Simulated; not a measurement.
# ZrB2 with a B vacancy: unfolded bands

How much of the parent's band structure survives the defect in ZrB2 with a B vacancy?

Method: DFT, PBE, plane-wave PAW, default files, scalar-relativistic.

## 1. The host crystal

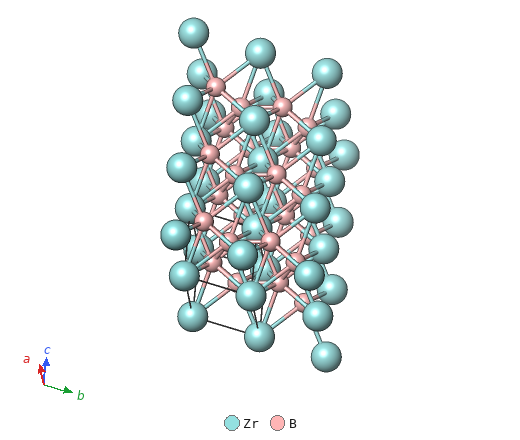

Start, viewed from a free direction; zirconium light teal, boron pink. 2×2×3 cells are drawn. Some periodic images of atoms are drawn too.

Coordinates:

```cif
data_structure
_symmetry_space_group_name_H-M 'P6/mmm'
_symmetry_Int_Tables_number 191
_cell_length_a 3.1700
_cell_length_b 3.1700
_cell_length_c 3.5330
_cell_angle_alpha 90.000
_cell_angle_beta 90.000
_cell_angle_gamma 120.000
_cell_volume 30.75
loop_
_atom_site_label
_atom_site_type_symbol
_atom_site_symmetry_multiplicity
_atom_site_Wyckoff_symbol
_atom_site_fract_x
_atom_site_fract_y
_atom_site_fract_z
_atom_site_occupancy
Zr1 Zr 1 a 0.00000 0.00000 0.00000 1
B1 B 2 d 0.66667 0.33333 0.50000 1
```

## 2. The host crystal

The perfect host is the reference for the supercell.

input.yaml

```yaml
crystal:
  lattice:
    - [3.17, 0.0, 0.0]
    - [-1.585, 2.74530053, 0.0]
    - [0.0, 0.0, 3.533]
  atoms:
    - { symbol: Zr, position: [0.0, 0.0, 0.0] }
    - { symbol: B, position: [0.6666666667, 0.3333333333, 0.5] }
    - { symbol: B, position: [0.3333333333, 0.6666666667, 0.5] }
kpoints:
  mp_grid: { grid: [18, 18, 12] }
  band_path:
    path:
      - [0.0, 0.0, 0.0]
      - [0.5, 0.0, 0.0]
      - [0.333333, 0.333333, 0.0]
      - [0.0, 0.0, 0.0]
      - [0.0, 0.0, 0.5]
      - [0.5, 0.0, 0.5]
      - [0.333333, 0.333333, 0.5]
    npoints: 11
scf:
  occupations: { method: fermi_dirac, width: 0.05 }
  n_extra_bands: 12
hamiltonian:
  xc: pbe
  pseudopotentials: { kind: paw }
output:
  forces: true
  stress: true
  dos:
    projected: true
    de: 0.05
    e_range: [-30, 12]
    nscf_kmesh: { grid: [24, 24, 16] }
  fatbands: true
```

The run is started by

```bash
dft run input.yaml --threads 2 --pin off --max-ram 6144MiB --backend cpu --events-out ev --progress --plain --runs-dir out
```

Numbers of over 12 decimals in the logs are rounded to 6 here.

What it wrote:

```text
scf.n_extra_bands = 12 over 9 filled bands (N_el = 18.0): the run solves 21 bands
Engine: dft, aarch64-unknown-linux-gnu
Pseudopotentials: kind: paw
Pseudopotential: Zr, paw, valence charge 12, recommended cutoff 420 eV (normal), Zr.paw
Pseudopotential: B, paw, valence charge 3, recommended cutoff 420 eV (normal), B.paw
Functional definition: PBE
  parameter kappa = 0.804
  parameter beta = 0.066725
  exchange = pbe_x(kappa = kappa, mu = beta*pi^2/3)
  correlation = pbe_c(beta = beta)
Crystal: 3 atoms, lattice volume = 30.746 Å³
Basis set: ecut = 420 eV, 575 PW (Γ), exchange–correlation on 48×48×48 points (8 copies of the dense FFT grid, shifted against one another)
Bands: 21, of which v1, the nominal top of the filled ones, is band 9 counted from 1 (8 counted from 0)
Symmetry: 24 space group operations
Space group: P6/mmm (ITA 191), of the structure as read, at distance tolerance 3.1e-5 Å
k-points: 259 of 3888
Non-local potential: Zr, projectors of the file, l = 0: 3, l = 1: 2, l = 2: 2, l = 3: 2
Non-local potential: B, projectors of the file, l = 0: 2, l = 1: 2, l = 2: 1
PAW form: soft (Blöchl's): semilocal exchange-correlation on the pseudo side does not see the compensation charge
PAW one-centre angular grid: Zr, 590 points (default); XC on 64 Gauss nodes
PAW one-centre angular grid: B, 110 points (default); XC on 64 Gauss nodes
Initial density: superposition of atomic densities (neutral atoms: chi_scale 0, normalization atom), corrected by the library's trained network
Initial wavefunctions: pseudopotential atomic-orbital guess
Functional: x = pbe(κ = 0.804, μ = 0.219515), c = pbe(β = 0.066725)
SCF iter   1: F=—  HF=-4498.722532 eV  |F-HF|=—  |Δ(HF+E_count)|=         —  Δρ=1.61e-3  dr2=8.25e-4  ethr=1.77e-3  ⟨swp⟩=5.1  Hψ=25079  notcnv=0  defer=467
preconditioner: auto → none  [metal: Δε(μ)=0.082 eV  Ē_g=14.454 eV  σ=0.050 eV  W_gap=0.36  n_scr=8 (ndim 8)  ℏωp=21.2 eV  f_vac=0.000  D(μ)=0.23/eV (n_scr^D=0)  sad-step TF]
SCF iter   2: F=—  HF=-4498.722327 eV  |F-HF|=—  |Δ(HF+E_count)|=   2.05e-4  Δρ=9.57e-4  dr2=3.72e-4  ethr=4.59e-6  ⟨swp⟩=1.9  Hψ=8333  notcnv=0  defer=733
SCF iter   3: F=—  HF=-4498.722292 eV  |F-HF|=—  |Δ(HF+E_count)|=   3.59e-5  Δρ=2.88e-4  dr2=3.28e-5  ethr=2.07e-6  ⟨swp⟩=1.5  Hψ=4755  notcnv=0  defer=733
SCF iter   4: F=—  HF=-4498.722294 eV  |F-HF|=—  |Δ(HF+E_count)|=   2.48e-6  Δρ=1.04e-4  dr2=3.55e-6  ethr=1.82e-7  ⟨swp⟩=1.8  Hψ=5392  notcnv=0  defer=733
SCF iter   5: F=—  HF=-4498.722294 eV  |F-HF|=—  |Δ(HF+E_count)|=   1.61e-7  Δρ=2.78e-5  dr2=2.91e-7  ethr=1.97e-8  ⟨swp⟩=2.3  Hψ=5472  notcnv=0  defer=733
SCF iter   6: F=-4498.722294 eV  HF=-4498.722294 eV  |F-HF|=2.65e-8  |Δ(HF+E_count)|=   7.78e-8  Δρ=9.35e-6  dr2=3.65e-8  ethr=5.56e-10  ⟨swp⟩=7.6  Hψ=20802  notcnv=0
SCF 1 converged in 6 iterations: F = -4498.722294 eV  dr2 = 3.65e-8
  greatest PAW one-centre occupation: 0.996 electrons in one spin orbital (limit 2), on the Zr atom at site 0 (counted from 0), in its partial waves of l = 0
NSCF: frozen V_eff on 67 k-points
NSCF: frozen V_eff on 549 k-points
SCF converged after 6 iterations
Free energy (F): -4498.722294 eV
Harris-Foulkes:  -4498.722294 eV  (|F-HF|=2.65e-8)
Internal energy: -4498.720310 eV  (E = F + TS)
E sigma→0 (E₀):  -4498.721302 eV
Entropy (-TS):   -0.001984 eV (-0.661 meV/atom)
Fermi energy:    15.844181 eV
--- Per-component energies (eV) ---
  E_band       = -25.235125
  E_kinetic    = 435.191180
  E_local      = -556.529628  (includes V_loc(G=0)·N_el)
  E_nonlocal   = 100.569850
  E_hartree    = 176.086821
  E_xc         = -228.959589
  E_vxc        = -271.356390  (∫ρ·V_xc dr)
  E_paw        = -3110.894341  (= ΣΔE_a)
  E_vpaw       = -85.284219  (= ΣTr[D̂ρ^β])
  E_aug_tail   = 0.000017  (compensation charges beyond the density's cutoff)
  E_ewald      = -1314.184620
  E_smearing   = -0.001984  (= −TS)
  E_closure    = 0.000000  (closes the sum)
  Σ components = -4498.722294   (vs F -4498.722294, Δ=0.00e0)
--- Forces (eV/Å), atoms counted from 1 ---
  atom   1  Zr     0.00000000    -0.00000000     0.00000000
  atom   2  B      0.00000000     0.00000000     0.00000000
  atom   3  B     -0.00000000    -0.00000000     0.00000000
  max |Σ_I F_I| component: 7.40e-17 eV/Å
--- Stress (GPa, compression-positive) ---
        0.537834      -0.000000       0.000000
        0.000000       0.537834       0.000000
        0.000000       0.000000       1.209887
  P = ⅓ Tr σ = 0.7619 GPa (7.619 kbar)
--- Band table (eV; the first three rows and the last of 259) ---
  k-point 0: bands = [... 5 lower, 13.1636, 13.1636, 13.2123, 13.4470, 19.1919, 19.1919, 19.9686, 19.9686, ... 8 higher]
  k-point 1: bands = [... 5 lower, 12.4342, 13.2290, 13.2290, 14.1916, 18.6453, 18.6453, 19.7539, 19.7539, ... 8 higher]
  k-point 2: bands = [... 5 lower, 11.5191, 13.4223, 13.4223, 15.0298, 17.8116, 17.8116, 19.1854, 19.1854, ... 8 higher]
  k-point 258: bands = [... 5 lower, 7.0458, 10.8670, 13.1186, 13.1186, 19.8800, 21.8121, 21.8121, 22.3554, ... 8 higher]
```

Elapsed: 10 s, on 2 threads of Arm Neoverse V1, shared host; peak memory 0.42 GiB.

This step gave:

| Item | Value |
| --- | --- |
| free energy | -4498.7223 eV |
| energy at zero smearing | -4498.7213 eV |
| smearing term TS | 0.001984 eV |
| Fermi energy | 15.84 eV |
| symmetry operations | 24 |
| pressure | 0.7619 GPa |
| zero of energy | Fermi level |
| share of occupied states in no projected shell | 0.0019 of the occupied states in the window |
| DOS at the Fermi level | 0.2637 states/eV/cell |

Electronic bands along the path, in eV, zero at the Fermi level; # counts the bands kept:

```
point     #2     #3     #4     #5    #6    #7    #8    #9
    Γ  -2.67  -2.67  -2.62  -2.38  3.36  3.36  4.14  4.14
    M  -8.55  -3.93  -3.10  -2.72  2.19  2.27  4.89  4.96
    K  -7.82  -6.95  -2.49  -2.49  1.53  1.53  3.11  8.47
    Γ  -2.67  -2.67  -2.62  -2.38  3.36  3.36  4.14  4.14
    A  -6.99  -1.00  -1.00   0.29  0.29  0.74  0.74  1.79
    L  -7.03  -4.65  -4.16  -2.04  3.70  4.04  5.26  6.20
    H  -8.78  -4.96  -2.71  -2.71  4.05  5.98  5.98  6.53
```

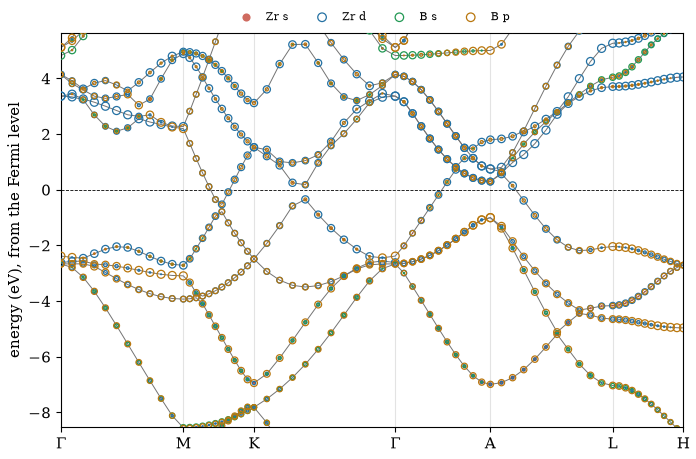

Electronic bands along the path; dots are coloured as in the legend, and their area grows with the weight.

The spectra weight each projected shell by its atomic cross section (Dirac–Hartree–Slater) and angular factor, for linear light with the analyser at 0° from the polarisation. Broadening, on top of any smearing of the DOS itself: a Gaussian of 0.2 eV and a Lorentzian of 0.2 eV plus 0.08 times the binding energy (full widths), Fermi edge at 300 K. Curves are cut 10 eV under the photon energy, above any shell that the free atom's threshold puts out of reach, or at the lower edge of the window: 11.2 eV at 21.2 eV, 28.8 eV at 60 eV, 28.8 eV at 100 eV, 28.8 eV at 1486.7 eV and 28.8 eV at 5414.7 eV. Dipole terms alone, which is rough above 3 keV; no background, satellites or final-state effects.

How the area divides among the shells (%):

```
shell  21.2 eV  60 eV  100 eV  1486.7 eV  5414.7 eV
Zr 4s      0.0    0.0     2.4        1.8        4.0
Zr 4p      0.0   40.0    24.4       85.8       91.1
Zr 4d     52.4   12.2     3.2        9.9        2.6
 B 2s      6.3   20.9    42.2        1.6        0.9
 B 2p     41.0   26.4    26.5        0.0        0.0
```

Cross sections used, in Mb an electron:

```
shell  21.2 eV  60 eV  100 eV  1486.7 eV  5414.7 eV
Zr 4s        -      -    0.11     0.0025     2.0e-4
Zr 4p        -   0.21   0.067     0.0024     1.1e-4
Zr 4d      5.5  0.081   0.029     5.6e-4     6.9e-6
 B 2s     0.80   0.29    0.12     1.4e-4     2.8e-6
 B 2p      1.6   0.12   0.027     2.4e-6     1.4e-8
```

The DOS rests on a finite mesh, so a small value at the Fermi level is uncertain. At the Fermi level the DOS is 0.26 states/eV a cell, and on the broadened curves Zr 4d holds 73 % of the total there.

## 3. Relaxing the atoms

System of this step: Zr8B15. The cell holds 23 atoms: 8 Zr and 15 B. Its edges and angles: a = 6.529 Å, b = 6.529 Å, c = 7.258 Å, α = 105.3°, β = 74.7°, γ = 65.5°. It derives from ZrB2. How the cell was made: vacancy; removed: B. Nearest the centre at fractional (0.542, 0.292, 0.250): B18 at 1.83 Å, B16 at 1.83 Å, B21 at 1.83 Å, Zr3 at 2.54 Å, Zr4 at 2.54 Å, Zr7 at 2.54 Å, Zr8 at 2.54 Å, Zr6 at 2.54 Å.

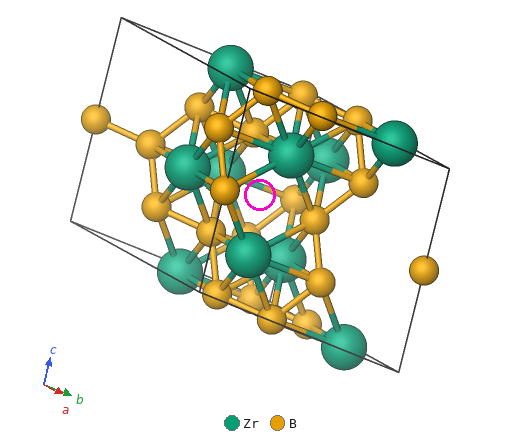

The cell of this step (zirconium teal, boron orange). A ring marks the centre wherever it is empty. Bonds to atoms that aren't drawn are left out. Some periodic images of atoms are drawn too.

Atoms near a foreign or missing neighbour move off the ideal sites, so they are relaxed first.

input.yaml

```yaml
crystal:
  lattice:
    - [-4.755, 2.74530053, 3.533]
    - [-4.755, 2.74530053, -3.533]
    - [-3.17, -5.49060106, 3.533]
  atoms:
    - { symbol: Zr, position: [0.875, 0.625, 0.75] }
    - { symbol: Zr, position: [0.375, 0.125, 0.75] }
    - { symbol: Zr, position: [0.25, 0.75, 0.5] }
    - { symbol: Zr, position: [0.75, 0.25, 0.5] }
    - { symbol: Zr, position: [0.625, 0.875, 0.25] }
    - { symbol: Zr, position: [0.125, 0.375, 0.25] }
    - { symbol: Zr, position: [0.5, 0.5, 0.0] }
    - { symbol: Zr, position: [0.0, 0.0, 0.0] }
    - { symbol: B, position: [0.1666666666, 0.1666666666, 0.5] }
    - { symbol: B, position: [0.6666666666, 0.6666666667, 0.5] }
    - { symbol: B, position: [0.0416666666, 0.7916666667, 0.25] }
    - { symbol: B, position: [0.9166666666, 0.4166666667, 0.0] }
    - { symbol: B, position: [0.4166666666, 0.9166666667, 0.0] }
    - { symbol: B, position: [0.7916666666, 0.0416666667, 0.75] }
    - { symbol: B, position: [0.2916666666, 0.5416666666, 0.75] }
    - { symbol: B, position: [0.3333333334, 0.3333333333, 0.5] }
    - { symbol: B, position: [0.8333333334, 0.8333333334, 0.5] }
    - { symbol: B, position: [0.7083333333, 0.4583333334, 0.25] }
    - { symbol: B, position: [0.2083333334, 0.9583333334, 0.25] }
    - { symbol: B, position: [0.0833333334, 0.5833333333, 0.0] }
    - { symbol: B, position: [0.5833333333, 0.0833333333, 0.0] }
    - { symbol: B, position: [0.9583333334, 0.2083333333, 0.75] }
    - { symbol: B, position: [0.4583333334, 0.7083333334, 0.75] }
kpoints:
  mp_grid: { grid: [6, 6, 6] }
scf:
  occupations: { method: fermi_dirac, width: 0.05 }
  n_extra_bands: 24
hamiltonian:
  xc: pbe
  pseudopotentials: { kind: paw }
output:
  forces: true
relax:
  f_tol: 0.04
  max_steps: 40
```

What it wrote:

```text
[...]
Crystal: 23 atoms, lattice volume = 245.970 Å³
Basis set: ecut = 420 eV, 4793 PW (Γ), exchange–correlation on 90×90×100 points (8 copies of the dense FFT grid, shifted against one another)
Bands: 95, of which v1, the nominal top of the filled ones, is band 71 counted from 1 (70 counted from 0)
Symmetry: 4 space group operations
[...]
k-points: 46 of 216 (time reversal used)
[...]
SCF iter   1: F=—  HF=-35830.120417 eV  |F-HF|=—  |Δ(HF+E_count)|=         —  Δρ=3.37e-3  dr2=4.24e-2  ethr=1.77e-3  ⟨swp⟩=4.5  Hψ=16257  notcnv=0  defer=442
[...]
SCF iter   6: F=-35830.107735 eV  HF=-35830.107735 eV  |F-HF|=8.96e-9  |Δ(HF+E_count)|=   4.96e-8  Δρ=3.48e-6  dr2=3.57e-8  ethr=5.58e-10  ⟨swp⟩=1.8  Hψ=10142  notcnv=0
SCF 1 converged in 6 iterations: F = -35830.107735 eV  dr2 = 3.57e-8
[...]
relax step   1: F+E_penalty+E_count = -35830.10773512 eV  Δ(F+E_penalty+E_count) = +0.000e0 eV  max|allowed force component| = 1.291e0 eV/Å  Δτ_max = 0.0000 Å  (6 SCF iters, dr2 threshold 4.00e-5 eV, accepted)
[...]
iter 1 solved again at ethr=2.20e-4 eV; its pass at ethr=3.10e-3 eV (dr2=3.10e-1 eV) is discarded
[...]
SCF iter   5: F=-35830.324068 eV  HF=-35830.324071 eV  |F-HF|=2.40e-6  |Δ(HF+E_count)|=   1.75e-5  Δρ=3.91e-5  dr2=6.03e-6  ethr=7.09e-8  ⟨swp⟩=2.7  Hψ=12603  notcnv=0
SCF 2 converged in 5 iterations: F = -35830.324068 eV  dr2 = 6.03e-6
[...]
relax step   2: F+E_penalty+E_count = -35830.32406814 eV  Δ(F+E_penalty+E_count) = -2.163e-1 eV  max|allowed force component| = 5.770e-1 eV/Å  Δτ_max = 0.1665 Å  (5 SCF iters, dr2 threshold 1.00e-4 eV, accepted)
SCF iter   1: F=—  HF=-35830.385177 eV  |F-HF|=—  |Δ(HF+E_count)|=         —  Δρ=2.48e-3  dr2=5.20e-2  ethr=1.59e-4  ⟨swp⟩=3.0  Hψ=7988  notcnv=0  defer=680
[...]
SCF iter   5: F=-35830.374961 eV  HF=-35830.374961 eV  |F-HF|=1.66e-7  |Δ(HF+E_count)|=   1.25e-6  Δρ=8.92e-6  dr2=3.27e-7  ethr=5.53e-9  ⟨swp⟩=3.1  Hψ=11071  notcnv=0
SCF 3 converged in 5 iterations: F = -35830.374961 eV  dr2 = 3.27e-7
relax step   3: F+E_penalty+E_count = -35830.37496085 eV  Δ(F+E_penalty+E_count) = -5.089e-2 eV  max|allowed force component| = 2.609e-1 eV/Å  Δτ_max = 0.0312 Å  (5 SCF iters, dr2 threshold 2.08e-5 eV, accepted)
[...]
relax step   4: F+E_penalty+E_count = -35830.38248922 eV  Δ(F+E_penalty+E_count) = -7.528e-3 eV  max|allowed force component| = 1.721e-1 eV/Å  Δτ_max = 0.0238 Å  (4 SCF iters, dr2 threshold 1.36e-5 eV, accepted)
[...]
relax step   5: F+E_penalty+E_count = -35830.38605281 eV  Δ(F+E_penalty+E_count) = -3.564e-3 eV  max|allowed force component| = 1.252e-2 eV/Å  Δτ_max = 0.0104 Å  (4 SCF iters, dr2 threshold 6.06e-6 eV, accepted)
[...]
SCF iter   3: F=-35830.386053 eV  HF=-35830.386053 eV  |F-HF|=6.23e-9  |Δ(HF+E_count)|=   6.75e-8  Δρ=1.52e-6  dr2=1.24e-8  ethr=7.09e-11  ⟨swp⟩=2.8  Hψ=13286  notcnv=0
SCF 6 converged in 3 iterations: F = -35830.386053 eV  dr2 = 1.24e-8
relax step   6: F+E_penalty+E_count = -35830.38605305 eV  Δ(F+E_penalty+E_count) = -2.378e-7 eV  max|allowed force component| = 1.252e-2 eV/Å  Δτ_max = 0.0000 Å  (3 SCF iters, accepted)
SCF converged after 3 iterations
Free energy (F): -35830.386053 eV
[...]
Internal energy: -35830.345310 eV  (E = F + TS)
E sigma→0 (E₀):  -35830.365682 eV
Entropy (-TS):   -0.040743 eV (-1.771 meV/atom)
Fermi energy:    14.921436 eV
[...]
--- Forces (eV/Å), atoms counted from 1 ---
  atom   1  Zr    -0.00619953     0.00357930     0.00000000
  atom   2  Zr    -0.00619953     0.00357930     0.00000000
  atom   3  Zr     0.00842488     0.00418332     0.00764355
  atom   4  Zr     0.00842488     0.00418332    -0.00764355
  atom   5  Zr    -0.00427035     0.00246549    -0.00260257
  atom   6  Zr    -0.00427035     0.00246549     0.00260257
  atom   7  Zr     0.00058958    -0.00938782     0.00764355
  atom   8  Zr     0.00058958    -0.00938782    -0.00764355
  atom   9  B     -0.00004719     0.00934211    -0.00000000
  atom  10  B      0.00443605    -0.00632984    -0.00000000
  atom  11  B     -0.00212330     0.00122588    -0.00000000
  atom  12  B      0.00769983    -0.00067682    -0.00000000
  atom  13  B     -0.00811410    -0.00463019    -0.00000000
  atom  14  B     -0.00324263     0.01252249    -0.00000000
  atom  15  B     -0.01246611    -0.00345305    -0.00000000
  atom  16  B      0.00865718    -0.00154995     0.00000000
  atom  17  B     -0.00140698    -0.00080509     0.00000000
  atom  18  B     -0.00052144     0.00030105    -0.00000000
  atom  19  B     -0.00825472     0.00476587     0.00000000
  atom  20  B     -0.00000626     0.00162103     0.00000000
  atom  21  B      0.00567089    -0.00672236     0.00000000
  atom  22  B      0.00230623    -0.01058967     0.00000000
  atom  23  B      0.01032404     0.00329758     0.00000000
  max |Σ_I F_I| component: 6.50e-7 eV/Å
--- Relaxed structure (6 steps of the walk, 6 accepted, 0 SCFs on fresh bases) ---
  F+E_penalty+E_count = -35830.38605305 eV   max|allowed force component| = 1.252e-2 eV/Å
  atoms:
    - { symbol: Zr, position: [0.873940, 0.623940, 0.750000] }
    - { symbol: Zr, position: [0.373940, 0.123940, 0.75] }
    - { symbol: Zr, position: [0.253985, 0.746742, 0.499826] }
    - { symbol: Zr, position: [0.746916, 0.253810, 0.499826] }
    - { symbol: Zr, position: [0.623723, 0.878379, 0.250000] }
    - { symbol: Zr, position: [0.128379, 0.373723, 0.250000] }
    - { symbol: Zr, position: [0.503810, 0.496916, 0.000174222] }
    - { symbol: Zr, position: [-0.00325794, 0.00398461, 0.000174222] }
    - { symbol: B, position: [0.164416, 0.165325, 0.500909] }
    - { symbol: B, position: [0.669629, 0.668838, 0.499209] }
    - { symbol: B, position: [0.042103, 0.792103, 0.250000] }
    - { symbol: B, position: [0.918838, 0.419629, 0.000791267] }
    - { symbol: B, position: [0.415325, 0.914416, -0.000908555] }
    - { symbol: B, position: [0.791180, 0.039718, 0.748538] }
    - { symbol: B, position: [0.289718, 0.541180, 0.751462] }
    - { symbol: B, position: [0.319065, 0.335168, 0.516103] }
    - { symbol: B, position: [0.835555, 0.834830, 0.499275] }
    - { symbol: B, position: [0.720727, 0.470727, 0.250000] }
    - { symbol: B, position: [0.208536, 0.958536, 0.250000] }
    - { symbol: B, position: [0.084830, 0.585555, 0.000724788] }
    - { symbol: B, position: [0.585168, 0.069065, -0.016103] }
    - { symbol: B, position: [0.956361, 0.205445, 0.749084] }
    - { symbol: B, position: [0.455445, 0.706361, 0.750916] }
```

Wall time 3.4 min (2 threads); peak memory 1.1 GiB.

This run has no spin polarisation although its electron count is odd.

The steps of the relaxation:

```
step  energy less that of the first step (eV)  largest force component (eV/Å)
   1                                   0.0000                          1.2914
   2                                  -0.2163                          0.5770
   3                                  -0.2672                          0.2609
   4                                  -0.2748                          0.1721
   5                                  -0.2783                          0.0125
   6                                  -0.2783                          0.0125
```

The run keeps the 4 symmetry operations that it works with, so distortions that break them were not tested.

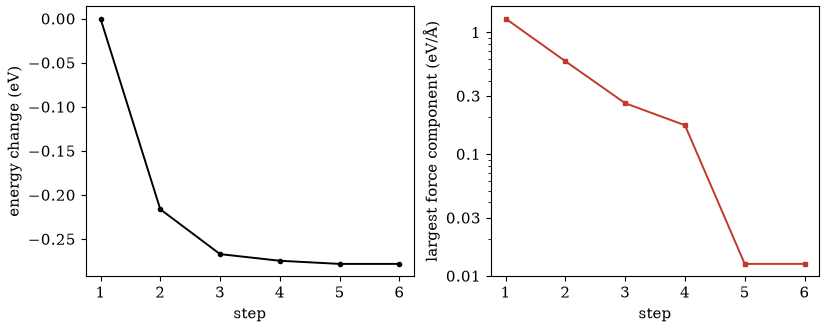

Energy and largest force along the relaxation.

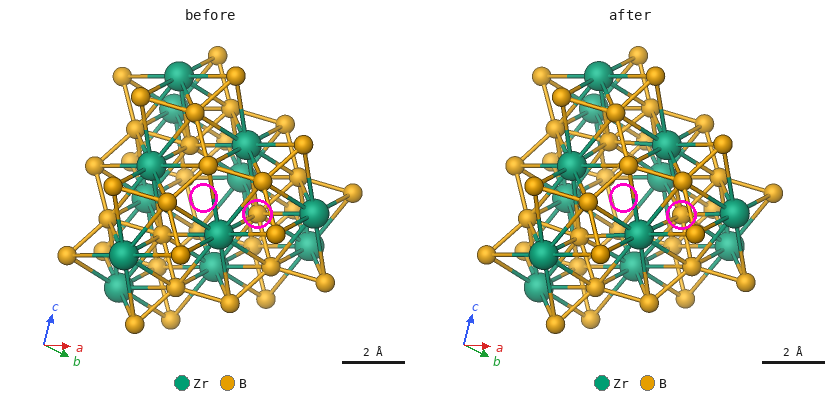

Before and after: the atoms that start within 5 Å of the centre. B18, which moves most, is ringed if it is among them. A ring with no atom in it marks the empty centre.

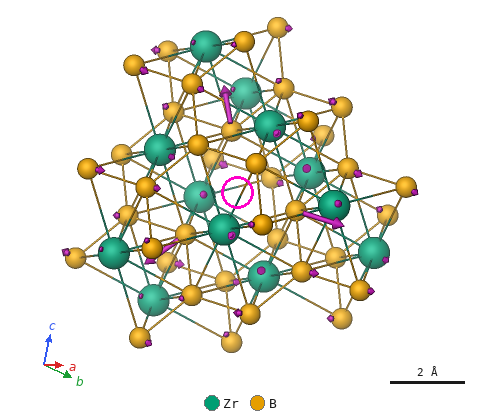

Displacements in the relaxation near the centre, exaggerated; the longest in the cell stands for 0.14 Å. A ring marks the centre wherever it is empty.

The atoms that moved most (Å):

```
atom      dx      dy      dz  length
 B18  -0.118   0.068   0.000   0.136
 B16   0.008  -0.123   0.000   0.123
 B21   0.110   0.054   0.000   0.123
 B12  -0.027   0.010   0.000   0.029
 B10  -0.022   0.018   0.000   0.029
 B23   0.020  -0.018   0.000   0.027
 B22   0.026  -0.008   0.000   0.027
 Zr4  -0.003   0.003  -0.025   0.025
```

This step gave:

| Quantity | Value |
| --- | --- |
| free energy | -35830.3861 eV |
| energy at zero smearing | -35830.3657 eV |
| smearing term TS | 0.04074 eV |
| Fermi energy | 14.92 eV |
| symmetry operations | 4 |

The relaxation ends 12 meV an atom lower, with a largest force component of 0.013 eV/Å.

(Continued in part 2 of 3.)

[Logs are printed without paths, hosts, clocks, repeated set-up lines and the standing remarks that a program may print on its own settings, such as how far it seeks lower states.]

[Hosts, paths, dates, database ids (printed as entryN), source tags and the programs' standing remarks are cut or masked in the printed files.]

[Maps of the electrostatic potential energy from the program leave out the sawtooth potential of an applied field or a dipole correction, so their vacuum need not be flat; work functions include it.]
